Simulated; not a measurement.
# Cl_i in YWClO₄ by PBEsol and r²SCAN

A Cl interstitial, placed in a void with 6 neighbours (Cl_i) in YWClO₄ (C2/m), in a supercell of 56 atoms, run with PBEsol and with r²SCAN, both on PBEsol geometries, the first with 2 × 2 × 2 k-points, the second with 1 × 1 × 1 k-points. Chemical potentials are those of the pure elements in each functional. For Cl this is the Cl-rich limit, where the defect costs the least; other conditions shift all charge states alike. Each panel has its own valence edge at zero. The table lists the levels that lie inside the gap in both.

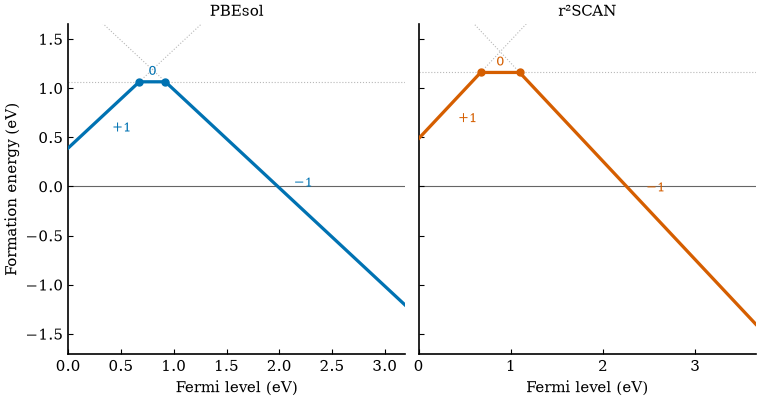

| level above the valence edge (eV) | PBEsol | r²SCAN |
| --- | --- | --- |
| ε(+1/0) | 0.67 | 0.67 |
| ε(0/−1) | 0.92 | 1.09 |
| gap | 3.19 | 3.66 |

The gap opens from 3.19 eV in PBEsol to 3.66 eV in r²SCAN. Through the gap the lowest state goes +1 → 0 → −1 in both. Of the levels inside both gaps, counted from each one's valence edge, ε(0/−1) moves the most, up by 0.17 eV. The k-points differ too, so differences of a tenth of an eV needn't come from the functional. Charge states from +1 to −1 were run. Only this site was run; in some charge states another one may be lower. Where a line runs below zero the crystal would take up the defect until the Fermi level has moved. Dotted lines continue the other charge states. Whether YWClO₄ takes this structure at room conditions isn't tested here.

Values given without a source come from calculations.

Measured cost of this study's runs, whether or not they are used above, all on 4 threads of Arm Neoverse V1, shared host:

| run | level | formula | atoms | charge | k-mesh | cutoff | runs | wall time |
| --- | --- | --- | --- | --- | --- | --- | --- | --- |
| cell relaxation | PBEsol | YWClO4 | 14 | 0 | 5×5×4 | 420 eV | 1 | 1.7 min |
| DFPT phonons | PBEsol | YWClO4 | 14 | 0 | 4×4×4 | 420 eV | 1 | 11 min |
| SCF | PBEsol | YWClO4 | 14 to 56 | 0 | 1×1×1 to 5×5×4 | 420 eV | 3 | 7.9 to 27 s each |
| relaxation of atoms | PBEsol | YWClO4; Y8W8Cl9O32 | 28 to 57 | -1 to +1 | 1×1×1 to 1×1×2 | 420 eV | 5 | 9.4 s to 6 min each |
| relaxation of atoms | PBEsol, spin-polarised | Y8W8Cl9O32 | 57 | 0 | 1×1×1 | 420 eV | 1 | 3.9 min |
| SCF and bands | PBEsol | YWClO4 | 14 | 0 | 5×5×4 | 420 eV | 2 | 69 to 71 s each |
| SCF, from a saved state | PBEsol | Y8W8Cl9O32 | 57 | -1 to +1 | 2×2×2 | 420 eV | 2 | 89 to 91 s each |
| SCF, from a saved state | PBEsol, spin-polarised | Y8W8Cl9O32 | 57 | 0 | 2×2×2 | 420 eV | 2 | 4.6 to 7.7 min each |
| SCF and fields at the nuclei, from a saved state | PBEsol, spin-polarised | Y8W8Cl9O32 | 57 | 0 | 2×2×2 | 420 eV | 1 | 3.3 min |
| place-levels (post-processing) | PBEsol | Y8W8Cl9O32 | 57 | 0 | – | – | 1 | 0.37 s |
| SCF | r2SCAN | Y8W8Cl9O32; YWClO4 | 28 to 57 | -1 to +1 | 1×1×1 to 1×1×2 | 500 eV | 3 | 13 to 49 s each |
| SCF and fields at the nuclei | r2SCAN, spin-polarised | Y8W8Cl9O32 | 57 | 0 | 1×1×1 | 500 eV | 1 | 2.3 min |
| SCF and bands | r2SCAN | YWClO4 | 14 | 0 | 5×5×4 | 500 eV | 1 | 2.1 min |
| place-levels (post-processing) | r2SCAN | Y8W8Cl9O32 | 57 | 0 | – | – | 1 | 0.23 s |

Each time is that of one step. Some steps read the files of earlier runs, which need not all be listed here.
